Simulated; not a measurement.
# ScAl3 (Pm-3m): phonons up a ladder of methods, part 2 of 3

Which level is worth its cost for the vibrations of ScAl3 (Pm-3m)?

DFT PBEsol, scalar-relativistic, plane waves, PAW (the session's first sound run).

So far, highest optical mode at the zone centre (no LO-TO term) (cm⁻¹): step 4 (phonons at this level, cutoff 420 eV, level PBEsol, PAW) 338.

## Step 5: Relaxation at the next level, cutoff 420 eV, level LDA, PAW

LDA is the simplest rung. It overbinds, so a smaller cell is to be expected. The cell is relaxed at this level first, starting from the base cell; the level goes from PBEsol, PAW to LDA, PAW.

This step: DFT LDA, scalar-relativistic, plane waves, PAW.

File input.yaml:

```yaml
crystal:
  lattice:
    - [4.0716013589, 0.0, 0.0]
    - [0.0, 4.0716013589, 0.0]
    - [0.0, 0.0, 4.0716013589]
  atoms:
    - { symbol: Sc, position: [0.0, 0.0, 0.0] }
    - { symbol: Al, position: [0.5, 0.0, 0.5] }
    - { symbol: Al, position: [0.0, 0.5, 0.5] }
    - { symbol: Al, position: [0.5, 0.5, 0.0] }
kpoints:
  mp_grid: { grid: [12, 12, 12] }
hamiltonian:
  xc: lda
scf:
  occupations: { method: methfessel_paxton, width: 0.2 }
output:
  forces: true
  stress: true
  eigenvalues: true
relax:
  adjacent_minimum: "off"
  f_tol: 0.001
  max_steps: 60
  cell: { stress_tol: 0.01 }
```

The run is started by

```sh
$ dft run input.yaml --threads 4 --pin off --max-ram 16384MiB --backend cpu --events-out ev --progress --plain --runs-dir out
```

Numbers of over 12 decimals in the logs are rounded to 6 here.

The program printed:

```text
[...]
Crystal: 4 atoms, lattice volume = 67.499 Å³
Basis set: ecut = 420 eV, 1357 PW (Γ)
Bands: 14, of which v1, the nominal top of the filled ones, is band 10 counted from 1 (9 counted from 0)
Symmetry: 48 space group operations
[...]
k-points: 84 of 1728
[...]
--- Relaxed structure (5 steps of the walk, 5 accepted, 2 SCFs on fresh bases) ---
[...]
cell:  # Å, volume = 65.5402 Å³
    - [4.031834, 0, 0]
    - [0, 4.031834, 0.0]
    - [0, 0.0, 4.031834]
  atoms:
    - { symbol: Sc, position: [0, 0, 0] }
    - { symbol: Al, position: [0.500000, 0, 0.500000] }
    - { symbol: Al, position: [0, 0.500000, 0.500000] }
    - { symbol: Al, position: [0.500000, 0.500000, 0] }
[key lines of the parts left out:]
SCF converged after 4 iterations
Free energy (F): -3629.643746 eV
Fermi energy:    9.478735 eV
P = ⅓ Tr σ = -0.0001 GPa (-0.001 kbar)
```

The job ended after 7.5 s (4 threads of Arm Neoverse V2, shared host; peak memory 0.4 GiB; 28 s of CPU time).

Step by step:

```tsv
step	energy less that of the first step (eV)	largest force component (eV/Å)	pressure (GPa)	volume (Å³)
1	0.0000	0.0000	-2.68	67.50
2	-0.0101	0.0000	1.97	64.28
3	-0.0173	0.0000	-0.09	65.61
4	-0.0174	0.0000	0.00	65.55
5*	-0.0168	0.0000	-0.02	65.55
6	-0.0168	0.0000	0.00	65.54
7*	-0.0168	0.0000	0.00	65.54
```

Relaxation steps marked * repeat the geometry before them on a plane-wave basis chosen anew for their cell, so energy and pressure can jump there.

The run keeps the 48 symmetry operations that it works with, so distortions that break them were not tested.

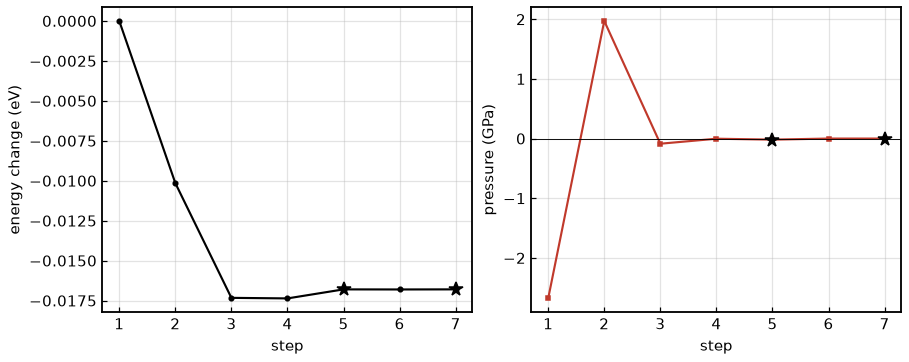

Energy and pressure along the relaxation. Stars mark steps on a basis chosen anew.

```tsv
conventional cell, symmetrised	before	after	change
a (Å)	4.072	4.032	-1.0 %
b (Å)	4.072	4.032	-1.0 %
c (Å)	4.072	4.032	-1.0 %
volume (Å³/atom)	16.87	16.39	-2.9 %
```

This step gave:

```yaml
pressure: -1.01e-4 GPa
volume_per_atom: 16.39 Å³
```

The volume is 16.39 Å³/atom, -2.9 % against the base level.

The cell shrank by 2.9 % in volume.

## Step 6: Phonons at this level, cutoff 420 eV, level LDA, PAW

Phonons at this level's own cell.

input.yaml, the sections that differ from step 5:

```yaml
crystal:
  lattice:
    - [4.0318335692, 0.0, 0.0]
    - [0.0, 4.0318335692, 0.0]
    - [0.0, 0.0, 4.0318335692]
  atoms:
    - { symbol: Sc, position: [0.0, 0.0, 0.0] }
    - { symbol: Al, position: [0.5, 0.0, 0.5] }
    - { symbol: Al, position: [0.0, 0.5, 0.5] }
    - { symbol: Al, position: [0.5, 0.5, 0.0] }
output:
  eigenvalues: true
phonons:
  method: dfpt
# kpoints, hamiltonian, scf: as in step 5
# relax: removed
```

The program printed:

```text
[...]
Crystal: 4 atoms, lattice volume = 65.540 Å³
Basis set: ecut = 420 eV, 1309 PW (Γ), exchange–correlation on 54×54×54 points (8 copies of the dense FFT grid, shifted against one another)
Bands: 14, of which v1, the nominal top of the filled ones, is band 10 counted from 1 (9 counted from 0)
Symmetry: 48 space group operations
k-points: 343 of 1728 (irreducible under 8 space group operations)
[...]
k-point 1: bands = [... 6 lower, 6.8378, 7.6846, 7.6846, 8.0671, 10.7307, 10.7307, 10.7863, 11.0383]
  k-point 2: bands = [... 6 lower, 6.9868, 7.6940, 7.6940, 8.5877, 10.6536, 10.6536, 10.8461, 11.6963]
  k-point 342: bands = [... 6 lower, 4.5979, 4.9019, 6.5421, 6.5421, 6.5421, 10.5212, 12.1213, 12.1213]
[...]
ASR residual: 7.294e-5 → 0.000e0 eV/Å²; symmetrization residual: 4.124e-6 eV/Å²
  ASR residual per site (eV/Å²): 7.29e-5 5.75e-6 5.75e-6 5.75e-6
[...]
[key lines of the parts left out:]
SCF converged after 8 iterations
Free energy (F): -3629.643747 eV
Fermi energy:    9.478734 eV
```

Run time: 26 s. Hardware: 4 threads; peak memory 1.3 GiB.

The highest optical mode at the zone centre (no LO-TO term) is 342.8 cm⁻¹, +4.9 cm⁻¹ against the base run, at a volume -2.9 % from the base. Acoustic zeros apart, the lowest mode solved is real, 248 cm⁻¹.

## Step 7: Relaxation at the next level, cutoff 420 eV, level PBE, PAW

PBE is the common GGA; it tends to give cells a little large. The cell is relaxed at this level first, starting from the base cell; the level goes from PBEsol, PAW to PBE, PAW.

This step: DFT PBE, scalar-relativistic, plane waves, PAW.

File input.yaml:

```yaml
crystal:
  lattice:
    - [4.0716013589, 0.0, 0.0]
    - [0.0, 4.0716013589, 0.0]
    - [0.0, 0.0, 4.0716013589]
  atoms:
    - { symbol: Sc, position: [0.0, 0.0, 0.0] }
    - { symbol: Al, position: [0.5, 0.0, 0.5] }
    - { symbol: Al, position: [0.0, 0.5, 0.5] }
    - { symbol: Al, position: [0.5, 0.5, 0.0] }
kpoints:
  mp_grid: { grid: [12, 12, 12] }
hamiltonian:
  xc: pbe
scf:
  occupations: { method: methfessel_paxton, width: 0.2 }
output:
  forces: true
  stress: true
  eigenvalues: true
relax:
  adjacent_minimum: "off"
  f_tol: 0.001
  max_steps: 60
  cell: { stress_tol: 0.01 }
```

The program printed:

```text
[...]
Crystal: 4 atoms, lattice volume = 67.499 Å³
Basis set: ecut = 420 eV, 1357 PW (Γ), exchange–correlation on 60×60×60 points (8 copies of the dense FFT grid, shifted against one another)
Bands: 14, of which v1, the nominal top of the filled ones, is band 10 counted from 1 (9 counted from 0)
Symmetry: 48 space group operations
[...]
k-points: 84 of 1728
[...]
k-point 83: bands = [... 6 lower, 4.3311, 4.6847, 6.1624, 6.1624, 6.1624, 10.0329, 11.6912, 11.6912]
--- Relaxed structure (5 steps of the walk, 5 accepted, 2 SCFs on fresh bases) ---
[...]
cell:  # Å, volume = 69.2030 Å³
    - [4.105585, 0, 0]
    - [0, 4.105585, 0.0]
    - [0, 0.0, 4.105585]
  atoms:
    - { symbol: Sc, position: [0, 0, 0] }
    - { symbol: Al, position: [0.5, 0, 0.5] }
    - { symbol: Al, position: [0, 0.5, 0.5] }
    - { symbol: Al, position: [0.5, 0.5, 0] }
[key lines of the parts left out:]
SCF converged after 7 iterations
Free energy (F): -3750.134413 eV
Fermi energy:    9.127896 eV
P = ⅓ Tr σ = 0.0001 GPa (0.001 kbar)
```

Run time: 8.2 s. Hardware: 4 threads; peak memory 0.41 GiB.

Relaxation path:

```tsv
step	energy less that of the first step (eV)	largest force component (eV/Å)	pressure (GPa)	volume (Å³)
1	0.0000	0.0000	2.28	67.50
2	-0.0059	0.0000	-1.35	70.31
3	-0.0111	0.0000	-0.05	69.24
4	-0.0111	0.0000	0.00	69.19
5*	-0.0119	0.0000	0.01	69.19
6	-0.0118	0.0000	0.00	69.20
7*	-0.0118	0.0000	0.00	69.20
```

Relaxation steps marked * repeat the geometry before them on a plane-wave basis chosen anew for their cell, so energy and pressure can jump there.

The run keeps the 48 symmetry operations that it works with, so distortions that break them were not tested.

```tsv
conventional cell, symmetrised	before	after	change
a (Å)	4.072	4.106	+0.8 %
b (Å)	4.072	4.106	+0.8 %
c (Å)	4.072	4.106	+0.8 %
volume (Å³/atom)	16.87	17.30	+2.5 %
```

The relaxed structure:

```xyz
4
Lattice="4.1056 0.0000 0.0000 0.0000 4.1056 0.0000 0.0000 0.0000 4.1056" Properties=species:S:1:pos:R:3 pbc="T T T"
Sc    0.0000    0.0000    0.0000
Al    2.0528    0.0000    2.0528
Al    0.0000    2.0528    2.0528
Al    2.0528    2.0528    0.0000
```

The volume is 17.30 Å³/atom, +2.5 % against the base level.

The cell grew by 2.5 % in volume.

## Step 8: Phonons at this level, cutoff 420 eV, level PBE, PAW

Phonons at this level's own cell.

input.yaml, the sections that differ from step 7:

```yaml
crystal:
  lattice:
    - [4.1055846368, 0.0, 0.0]
    - [0.0, 4.1055846368, 0.0]
    - [0.0, 0.0, 4.1055846368]
  atoms:
    - { symbol: Sc, position: [0.0, 0.0, 0.0] }
    - { symbol: Al, position: [0.5, 0.0, 0.5] }
    - { symbol: Al, position: [0.0, 0.5, 0.5] }
    - { symbol: Al, position: [0.5, 0.5, 0.0] }
output:
  eigenvalues: true
phonons:
  method: dfpt
# kpoints, hamiltonian, scf: as in step 7
# relax: removed
```

The program printed:

```text
[...]
Crystal: 4 atoms, lattice volume = 69.203 Å³
Basis set: ecut = 420 eV, 1357 PW (Γ), exchange–correlation on 60×60×60 points (8 copies of the dense FFT grid, shifted against one another)
Bands: 14, of which v1, the nominal top of the filled ones, is band 10 counted from 1 (9 counted from 0)
Symmetry: 48 space group operations
k-points: 343 of 1728 (irreducible under 8 space group operations)
[...]
k-point 1: bands = [... 6 lower, 6.5522, 7.3086, 7.3086, 7.7218, 10.3634, 10.3634, 10.4232, 10.6348]
  k-point 2: bands = [... 6 lower, 6.7007, 7.3325, 7.3325, 8.2567, 10.2697, 10.2697, 10.4789, 11.2666]
  k-point 342: bands = [... 6 lower, 4.3311, 4.6847, 6.1624, 6.1624, 6.1624, 10.0329, 11.6912, 11.6912]
[...]
ASR residual: 4.769e-5 → 0.000e0 eV/Å²; symmetrization residual: 4.958e-6 eV/Å²
  ASR residual per site (eV/Å²): 3.11e-5 4.77e-5 4.77e-5 4.77e-5
[...]
[key lines of the parts left out:]
SCF converged after 8 iterations
Free energy (F): -3750.134413 eV
Fermi energy:    9.127895 eV
```

Run time: 27 s. Hardware: 4 threads; peak memory 1.3 GiB; 1.7 min of CPU time.

The highest optical mode at the zone centre (no LO-TO term) is 329.0 cm⁻¹, -8.9 cm⁻¹ against the base run, at a volume +2.5 % from the base. Acoustic zeros apart, the lowest mode solved is real, 233 cm⁻¹.

## Step 9: Relaxation at the next level, cutoff 420 eV, level PBE+D3(BJ), PAW

PBE is the common GGA; it tends to give cells a little large. A dispersion correction is added, which pulls weakly bound parts together and so changes the cell and the soft modes. The cell is relaxed at this level first, starting from the base cell; the level goes from PBEsol, PAW to PBE+D3(BJ), PAW. More than one thing changes, so a shift can't be laid on one alone.

This step: DFT PBE+D3(BJ), scalar-relativistic, plane waves, PAW.

input.yaml: that of step 8 with these lines changed.

```diff
@@ -2,5 +2,5 @@
   lattice:
-    - [4.1055846368, 0.0, 0.0]
-    - [0.0, 4.1055846368, 0.0]
-    - [0.0, 0.0, 4.1055846368]
+    - [4.0716013589, 0.0, 0.0]
+    - [0.0, 4.0716013589, 0.0]
+    - [0.0, 0.0, 4.0716013589]
   atoms:
@@ -14,2 +14,3 @@
   xc: pbe
+  dispersion: d3bj
 scf:
@@ -17,4 +18,9 @@
 output:
+  forces: true
+  stress: true
   eigenvalues: true
-phonons:
-  method: dfpt
+relax:
+  adjacent_minimum: "off"
+  f_tol: 0.001
+  max_steps: 60
+  cell: { stress_tol: 0.01 }
```

The program printed:

```text
[...]
Crystal: 4 atoms, lattice volume = 67.499 Å³
Basis set: ecut = 420 eV, 1357 PW (Γ), exchange–correlation on 60×60×60 points (8 copies of the dense FFT grid, shifted against one another)
Bands: 14, of which v1, the nominal top of the filled ones, is band 10 counted from 1 (9 counted from 0)
Symmetry: 48 space group operations
[...]
k-points: 84 of 1728
[...]
--- Relaxed structure (4 steps of the walk, 4 accepted, 1 SCFs on fresh bases) ---
[...]
cell:  # Å, volume = 66.3922 Å³
    - [4.049230, 0, 0]
    - [0, 4.049230, 0.0]
    - [0, 0.0, 4.049230]
  atoms:
    - { symbol: Sc, position: [0, 0, 0] }
    - { symbol: Al, position: [0.500000, 0, 0.500000] }
    - { symbol: Al, position: [0, 0.500000, 0.500000] }
    - { symbol: Al, position: [0.500000, 0.500000, 0] }
[key lines of the parts left out:]
SCF converged after 5 iterations
Free energy (F): -3751.663325 eV
Fermi energy:    9.582612 eV
P = ⅓ Tr σ = -0.0090 GPa (-0.090 kbar)
```

Elapsed: 6.3 s, on 4 threads; peak memory 0.39 GiB.

Relaxation path:

```tsv
step	energy less that of the first step (eV)	largest force component (eV/Å)	pressure (GPa)	volume (Å³)
1	0.0000	0.0000	-1.52	67.50
2	-0.0036	0.0000	1.07	65.67
3	-0.0057	0.0000	-0.03	66.41
4	-0.0057	0.0000	0.00	66.39
5*	-0.0053	0.0000	-0.01	66.39
```

Relaxation steps marked * repeat the geometry before them on a plane-wave basis chosen anew for their cell, so energy and pressure can jump there.

The run keeps the 48 symmetry operations that it works with, so distortions that break them were not tested.

```tsv
conventional cell, symmetrised	before	after	change
a (Å)	4.072	4.049	-0.5 %
b (Å)	4.072	4.049	-0.5 %
c (Å)	4.072	4.049	-0.5 %
volume (Å³/atom)	16.87	16.60	-1.6 %
```

Final coordinates:

```xyz
4
Lattice="4.0492 0.0000 0.0000 0.0000 4.0492 0.0000 0.0000 0.0000 4.0492" Properties=species:S:1:pos:R:3 pbc="T T T"
Sc    0.0000    0.0000    0.0000
Al    2.0246    0.0000    2.0246
Al    0.0000    2.0246    2.0246
Al    2.0246    2.0246    0.0000
```

The volume is 16.60 Å³/atom, -1.6 % against the base level.

The cell shrank by 1.6 % in volume.

## Step 10: Phonons at this level, cutoff 420 eV, level PBE+D3(BJ), PAW

Phonons at this level's own cell.

input.yaml, the sections that differ from step 9:

```yaml
crystal:
  lattice:
    - [4.0492300645, 0.0, 0.0]
    - [0.0, 4.0492300645, 0.0]
    - [0.0, 0.0, 4.0492300645]
  atoms:
    - { symbol: Sc, position: [0.0, 0.0, 0.0] }
    - { symbol: Al, position: [0.5, 0.0, 0.5] }
    - { symbol: Al, position: [0.0, 0.5, 0.5] }
    - { symbol: Al, position: [0.5, 0.5, 0.0] }
output:
  eigenvalues: true
phonons:
  method: dfpt
# kpoints, hamiltonian, scf: as in step 9
# relax: removed
```

The program printed:

```text
[...]
Crystal: 4 atoms, lattice volume = 66.392 Å³
Basis set: ecut = 420 eV, 1309 PW (Γ), exchange–correlation on 60×60×60 points (8 copies of the dense FFT grid, shifted against one another)
Bands: 14, of which v1, the nominal top of the filled ones, is band 10 counted from 1 (9 counted from 0)
Symmetry: 48 space group operations
k-points: 343 of 1728 (irreducible under 8 space group operations)
[...]
ASR residual: 3.659e-5 → 0.000e0 eV/Å²; symmetrization residual: 4.710e-6 eV/Å²
  pairwise dispersion correction: d3bj (s6 = 1.0, s8 = 0.7875, a1 = 0.4289, a2_bohr = 4.4407), with the weights of each atom's references fixed at the reference crystal's, and the forces and stress that the weights' published response gives there kept as a pressure on the atom's counted neighbours (hamiltonian.dispersion)
  ASR residual per site (eV/Å²): 3.66e-5 2.49e-5 2.49e-5 2.49e-5
[...]
[key lines of the parts left out:]
SCF converged after 8 iterations
Free energy (F): -3751.663325 eV
Fermi energy:    9.582612 eV
```

Wall time 27 s (4 threads); peak memory 1.3 GiB.

Patterns of degenerate modes are one choice out of their space. Modes at Γ, with each element's share of the kinetic energy:

```tsv
mode	frequency (cm⁻¹)	symmetry	Sc %	Al %
1	0.0	acoustic	36	64
2	0.0	acoustic	36	64
3	0.0	acoustic	36	64
4	250.0	T1u	26	74
5	250.0	T1u	26	74
6	250.0	T1u	26	74
7	267.7	T2u	0	100
8	267.7	T2u	0	100
9	267.7	T2u	0	100
10	351.3	T1u	39	61
11	351.3	T1u	39	61
12	351.3	T1u	39	61
```

The highest optical mode at the zone centre (no LO-TO term) is 351.3 cm⁻¹, +13.4 cm⁻¹ against the base run, at a volume -1.6 % from the base. Acoustic zeros apart, the lowest mode solved is real, 250 cm⁻¹.

## Step 11: Relaxation at the next level, cutoff 500 eV, level r2SCAN, PAW

The meta-GGA r2SCAN uses the kinetic energy density and often gives cells nearer experiment than a GGA. The cell is relaxed at this level first, starting from the base cell; the level goes from PBEsol, PAW to r2SCAN, PAW, with a cutoff of 500 eV.

This step: DFT r2SCAN, scalar-relativistic, plane waves, PAW.

File input.yaml:

```yaml
crystal:
  lattice:
    - [4.0716013589, 0.0, 0.0]
    - [0.0, 4.0716013589, 0.0]
    - [0.0, 0.0, 4.0716013589]
  atoms:
    - { symbol: Sc, position: [0.0, 0.0, 0.0] }
    - { symbol: Al, position: [0.5, 0.0, 0.5] }
    - { symbol: Al, position: [0.0, 0.5, 0.5] }
    - { symbol: Al, position: [0.5, 0.5, 0.0] }
kpoints:
  mp_grid: { grid: [12, 12, 12] }
hamiltonian:
  xc: r2scan
scf:
  occupations: { method: methfessel_paxton, width: 0.2 }
output:
  forces: true
  stress: true
  eigenvalues: true
relax:
  adjacent_minimum: "off"
  f_tol: 0.001
  max_steps: 60
  cell: { stress_tol: 0.01 }
```

The program printed:

```text
[...]
Crystal: 4 atoms, lattice volume = 67.499 Å³
Basis set: ecut = 500 eV, 1743 PW (Γ), exchange–correlation on 120×120×120 points (64 copies of the dense FFT grid, shifted against one another)
Bands: 14, of which v1, the nominal top of the filled ones, is band 10 counted from 1 (9 counted from 0)
Symmetry: 48 space group operations
[...]
k-points: 84 of 1728
[...]
--- Relaxed structure (4 steps of the walk, 4 accepted, 1 SCFs on fresh bases) ---
[...]
cell:  # Å, volume = 68.2105 Å³
    - [4.085862, 0, 0]
    - [0, 4.085862, 0]
    - [0, 0, 4.085862]
  atoms:
    - { symbol: Sc, position: [0, 0, 0] }
    - { symbol: Al, position: [0.500000, 0, 0.500000] }
    - { symbol: Al, position: [0, 0.500000, 0.500000] }
    - { symbol: Al, position: [0.500000, 0.500000, 0] }
[key lines of the parts left out:]
SCF converged after 5 iterations
Free energy (F): -3763.767794 eV
Fermi energy:    9.331929 eV
P = ⅓ Tr σ = 0.0005 GPa (0.005 kbar)
```

The job ended after 12 s (4 threads; peak memory 0.54 GiB; 45 s of CPU time).

(Continued in part 3 of 3.)

[Logs are printed without paths, hosts, clocks, repeated set-up lines and the standing remarks that a program may print on its own settings, such as how far it seeks lower states.]

[Hosts, paths, dates, database ids (printed as entryN), source tags and the programs' standing remarks are cut or masked in the printed files.]
